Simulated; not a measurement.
**SiO$_{2}$: single-point calculation**

System: SiO$_{2}$ (P2₁, 12 atoms in the cell).
Method: DFT LDA, scalar-relativistic, plane waves, PAW, no spin polarisation.

The structure derives from a Materials Project entry. It belongs to a series of runs on one base structure; here: band edges sought over the zone. Figures and captions count atoms from 1; the log counts them from 0 in places.

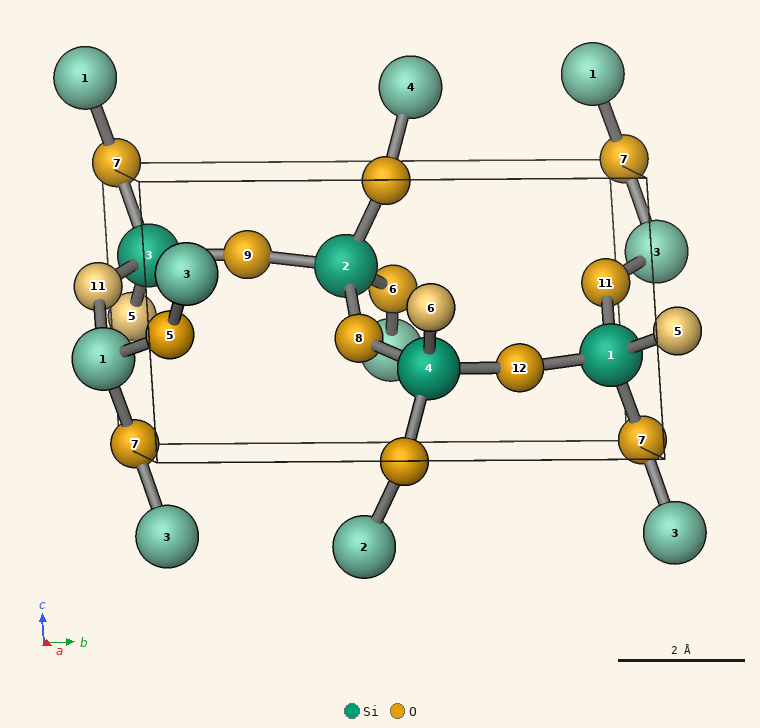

The structure as given in the input (ball-and-stick view of the cell of the calculation, seen at an oblique angle; neighbours outside the cell are drawn fainter; atoms are numbered from 1 in the order of the input). An atom can appear more than once, as a periodic image. Near neighbours in the periodic cell (some may lie outside the picture): Si has 4 O at 1.60 to 1.61 Å; O has 2 Si at 1.60 to 1.61 Å.

**The input**
```yaml
crystal:
  lattice:
    - [4.8735194696, 0.0, 0.0415899467]
    - [0.0, 8.1321651564, 0.0]
    - [-2.3985123045, 0.0, 4.3144333612]
  atoms:
    - { symbol: Si, position: [0.5731924399, 0.9379726112, 0.3425945822] }
    - { symbol: Si, position: [0.4268075601, 0.4379726112, 0.6574054178] }
    - { symbol: Si, position: [0.2456314433, 0.0643405458, 0.687413481] }
    - { symbol: Si, position: [0.7543685567, 0.5643405458, 0.312586519] }
    - { symbol: O, position: [0.8795311994, 0.0499956986, 0.4470392745] }
    - { symbol: O, position: [0.1204688006, 0.5499956986, 0.5529607255] }
    - { symbol: O, position: [0.3005879975, 0.0084303157, 0.0219995655] }
    - { symbol: O, position: [0.5497477897, 0.4456533486, 0.4078599686] }
    - { symbol: O, position: [0.3503067315, 0.2511084801, 0.6948426374] }
    - { symbol: O, position: [0.6994120025, 0.5084303157, 0.9780004345] }
    - { symbol: O, position: [0.4502522103, 0.9456533486, 0.5921400314] }
    - { symbol: O, position: [0.6496932685, 0.7511084801, 0.3051573626] }
basis:
  ecutwfc: 420
kpoints:
  mp_grid: { grid: [6, 4, 6] }
  band_path: { path: [VBM, CBM], npoints: 2 }
hamiltonian:
  xc: lda
scf:
  occupations: { method: gaussian, width: 0.02 }
output:
  forces: true
  stress: true
  eigenvalues: true
checkpoint:
  read: start.run
  write: ck
  compress: false
  write_wavefunctions: false
  write_every: 100000
```

Machine: 2 threads of Arm Neoverse V1, 24 GiB of memory available, shared host.

Run as:
```bash
dft run input.yaml --threads 2 --pin off --max-ram 5120MiB --backend cpu --events-out ev --progress --plain --runs-dir out
```

**What the program printed**
```
Engine: dft, aarch64-unknown-linux-gnu
Pseudopotentials: kind: paw
Pseudopotential: Si, paw, valence charge 4, recommended cutoff 420 eV (normal), Si.paw
Pseudopotential: O, paw, valence charge 6, recommended cutoff 420 eV (normal), O.paw
Functional definition: SPW92
  exchange = slater_x
  correlation = pw_c
Crystal: 12 atoms, lattice volume = 171.802 Å³
Basis set: ecut = 420 eV, 3359 PW (Γ)
Bands: 44, of which v1, the nominal top of the filled ones, is band 32 counted from 1 (31 counted from 0)
Symmetry: 2 space group operations
Space group: P21 (ITA 4), of the structure as read, at distance tolerance 5.6e-5 Å
k-points: 60 of 144 (time reversal used)
Non-local potential: Si, projectors of the file, l = 0: 2, l = 1: 2, l = 2: 2
Non-local potential: O, projectors of the file, l = 0: 2, l = 1: 2, l = 2: 1
PAW form: soft (Blöchl's): semilocal exchange-correlation on the pseudo side does not see the compensation charge
PAW frozen core: Si, regenerated for the run's functional, and the local potential with it (the file was generated under x = pbe(κ = 0.804, μ = 0.2195149727645171), c = pbe(β = 0.06672455060314922))
PAW frozen core: O, regenerated for the run's functional, and the local potential with it (the file was generated under x = pbe(κ = 0.804, μ = 0.2195149727645171), c = pbe(β = 0.06672455060314922))
PAW one-centre angular grid: Si, 110 points (default); XC on 64 Gauss nodes
PAW one-centre angular grid: O, 110 points (default); XC on 64 Gauss nodes
Initial density: read from a saved state, or passed on in memory by an earlier SCF of this step, an earlier step, the calling program or the single point that the run made first
Stability of the state it starts from, as read at its close in the unpolarized treatment: not read negative (Ritz values of 1 − χ₀K, real part plus size of imaginary part, from 1.0 to 1.2, by its mixing steps under the symmetry group of the SCF that read it)
Initial wavefunctions: pseudopotential atomic-orbital guess
Functional: x = slater, c = lda
iter 1 solved again at ethr=3.57e-7 eV; its pass at ethr=3.10e-3 eV (dr2=2.29e-4 eV) is discarded
SCF iter   1: F=—  HF=-6890.713214 eV  |F-HF|=—  |Δ(HF+E_count)|=         —  Δρ=3.57e-6  dr2=1.73e-8  ethr=3.57e-7  ⟨swp⟩=3.9  Hψ=20829  notcnv=0
eigensolver tolerance schedule: the retry pair's looser diagonalisation over-reported the residual by 13235.23 of it (diagonalisation noise at an unbounded share of the residual, at the tolerance the schedule requests for it); recorded, not acted on — ethr = c·dr2/N_el stays at c = 1.0e-1
preconditioner: auto → Resta (q_TF=auto, 2.314 Å⁻¹)  ε∞=2.9  [insulator: Δε(μ)=5.583 eV  Ē_g=16.535 eV  σ=0.020 eV  W_gap=1.00  n_scr=34 (ndim 8)  ℏωp=22.7 eV  f_vac=0.216  D(μ)=0.00/eV (n_scr^D=0)  ε∞_Penn≈2.9]
SCF iter   2: F=—  HF=-6890.713118 eV  |F-HF|=—  |Δ(HF+E_count)|=   9.61e-5  Δρ=2.01e-6  dr2=6.26e-9  ethr=2.70e-11  ⟨swp⟩=8.8  Hψ=13153  notcnv=0
SCF iter   3: F=-6890.713118 eV  HF=-6890.713118 eV  |F-HF|=1.04e-9  |Δ(HF+E_count)|=  7.84e-10  Δρ=7.88e-7  dr2=1.54e-9  ethr=9.78e-12  ⟨swp⟩=2.0  Hψ=7489  notcnv=0
SCF 1 converged in 3 iterations: F = -6890.713118 eV  dr2 = 1.54e-9
  greatest PAW one-centre occupation: 0.858 electrons in one spin orbital (limit 2), on the O atom at site 10 (counted from 0), in its partial waves of l = 0
NSCF: frozen V_eff on 80 k-points
NSCF: frozen V_eff on 80 k-points
NSCF: frozen V_eff on 80 k-points
NSCF: frozen V_eff on 63 k-points
NSCF: frozen V_eff on 14 k-points
NSCF: frozen V_eff on 14 k-points
NSCF: frozen V_eff on 14 k-points
NSCF: frozen V_eff on 12 k-points
NSCF: frozen V_eff on 3 k-points
SCF converged after 3 iterations
Free energy (F): -6890.713118 eV
Harris-Foulkes:  -6890.713118 eV  (|F-HF|=1.04e-9)
Internal energy: -6890.713118 eV  (E = F + TS)
E sigma→0 (E₀):  -6890.713118 eV
Fermi energy:    3.806181 eV
--- Per-component energies (eV) ---
  E_band       = -373.471025
  E_kinetic    = 1604.052209
  E_local      = -4556.751211  (includes V_loc(G=0)·N_el)
  E_nonlocal   = 502.822232
  E_hartree    = 1667.512772
  E_xc         = -803.270389
  E_vxc        = -940.012754  (∫ρ·V_xc dr)
  E_paw        = -3132.750486  (= ΣΔE_a)
  E_vpaw       = -318.629072  (= ΣTr[D̂ρ^β])
  E_aug_tail   = 0.021309  (compensation charges beyond the density's cutoff)
  E_ewald      = -2173.462249
  E_core_change = 1.112695  (= ΣΔE_core)
  E_smearing   = -0.000000  (= −TS)
  E_closure    = 0.000000  (closes the sum)
  Σ components = -6890.713118   (vs F -6890.713118, Δ=0.00e0)
--- Forces (eV/Å), atoms counted from 1 ---
  atom   1  Si     0.00172108     0.00034182     0.00140711
  atom   2  Si    -0.00172108     0.00034182    -0.00140711
  atom   3  Si     0.00058411     0.00203008     0.00123103
  atom   4  Si    -0.00058411     0.00203008    -0.00123103
  atom   5  O     -0.00000009    -0.00131435     0.00058936
  atom   6  O      0.00000009    -0.00131435    -0.00058936
  atom   7  O      0.00001245    -0.00077583     0.00086405
  atom   8  O     -0.00012394    -0.00053124    -0.00038451
  atom   9  O      0.00148238     0.00024230    -0.00026287
  atom  10  O     -0.00001245    -0.00077583    -0.00086405
  atom  11  O      0.00012394    -0.00053124     0.00038451
  atom  12  O     -0.00148238     0.00024230     0.00026287
  max |Σ_I F_I| component: 1.45e-5 eV/Å
--- Stress (GPa, compression-positive) ---
        0.211159      -0.000000      -0.182828
       -0.000000       0.191274       0.000000
       -0.182828       0.000000       0.977157
  P = ⅓ Tr σ = 0.4599 GPa (4.599 kbar)
--- Band table (eV; the first three rows and the last of 60) ---
  k-point 0: bands = ["-18.2111", "-17.7600", "-16.7145", "-16.0301", "-16.0092", "-16.0046", "-15.9489", "-15.9427", "-8.5222", "-7.2515", "-5.5586", "-4.8050", "-4.6918", "-4.5335", "-4.4899", "-4.2198", "-2.0614", "-1.7942", "-1.5481", "-1.3755", "-1.2673", "-0.8755", "-0.7889", "-0.7326", "-0.7112", "-0.6872", "-0.3469", "0.2974", "0.3317", "0.5080", "0.8265", "0.9990", "6.5976", "9.0099", "9.5315", "9.9337", "9.9473", "10.6355", "11.3244", "11.5887", "11.6403", "12.0823", "12.4038", "12.5268"]
  k-point 1: bands = ["-18.1304", "-17.6720", "-16.7990", "-16.0955", "-16.0401", "-16.0162", "-16.0097", "-15.9695", "-8.3290", "-7.0438", "-5.7496", "-4.7423", "-4.6055", "-4.5725", "-4.4351", "-4.1674", "-2.1032", "-1.7880", "-1.5030", "-1.4900", "-1.2873", "-1.0255", "-0.9701", "-0.7823", "-0.6499", "-0.5310", "-0.3872", "0.0995", "0.2789", "0.4871", "0.7441", "1.0059", "6.9778", "9.2351", "9.5853", "10.0044", "10.1108", "10.5091", "11.3929", "11.4202", "11.7345", "11.8579", "12.1847", "12.6782"]
  k-point 2: bands = ["-17.9146", "-17.4322", "-17.0395", "-16.4425", "-16.0642", "-16.0298", "-16.0221", "-16.0024", "-7.8632", "-6.5380", "-6.1854", "-4.8741", "-4.5542", "-4.3965", "-4.2259", "-4.1097", "-2.1705", "-1.7058", "-1.6674", "-1.5702", "-1.4156", "-1.3055", "-1.1693", "-0.8457", "-0.6267", "-0.5717", "-0.1855", "-0.1356", "0.1156", "0.4236", "0.5543", "1.0125", "7.9131", "9.6990", "9.7606", "9.9952", "10.3060", "10.3860", "10.8628", "11.1783", "11.5145", "12.1334", "12.2904", "12.7757"]
  k-point 59: bands = ["-17.5876", "-17.5876", "-16.8734", "-16.8734", "-16.0458", "-16.0458", "-16.0020", "-16.0020", "-7.2785", "-7.2785", "-5.6323", "-5.6323", "-4.2767", "-4.2767", "-4.0888", "-4.0888", "-2.1186", "-2.1186", "-1.8164", "-1.8164", "-1.3004", "-1.3004", "-0.9597", "-0.9597", "-0.4687", "-0.4687", "0.0565", "0.0565", "0.3877", "0.3877", "0.6128", "0.6128", "9.3485", "9.3485", "9.8495", "9.8495", "10.6439", "10.6439", "10.9485", "10.9485", "11.2968", "11.2968", "12.1353", "12.1353"]
```

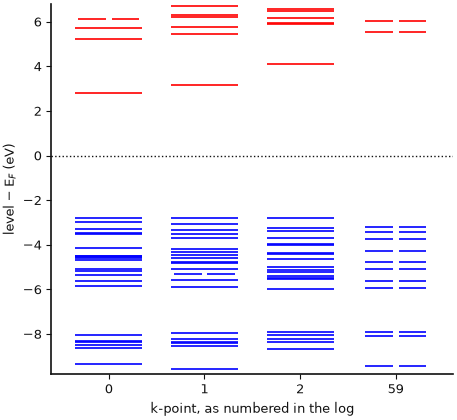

Kohn–Sham levels near the Fermi level (dotted) at the few k-points that the log prints; levels within 0.02 eV of each other stand side by side. Among these points the highest filled and lowest empty levels are 5.59 eV apart, which is the gap on the mesh.

**Key numbers**

- outcome: converged
- space group (tolerance 0.01 Å): P2₁ (4)
- electrons treated: 64
- free energy: −6890.7131 eV
- Fermi energy: 3.806 eV
- gap on the k-point mesh: 5.58 eV
- gap on the band path: 5.58 eV
- pressure: 0.46 GPa
- largest force (length of the vector): 0.002 eV/Å
- wall time: 95 s (CPU time 3.2 min)
- peak memory: 0.55 GiB
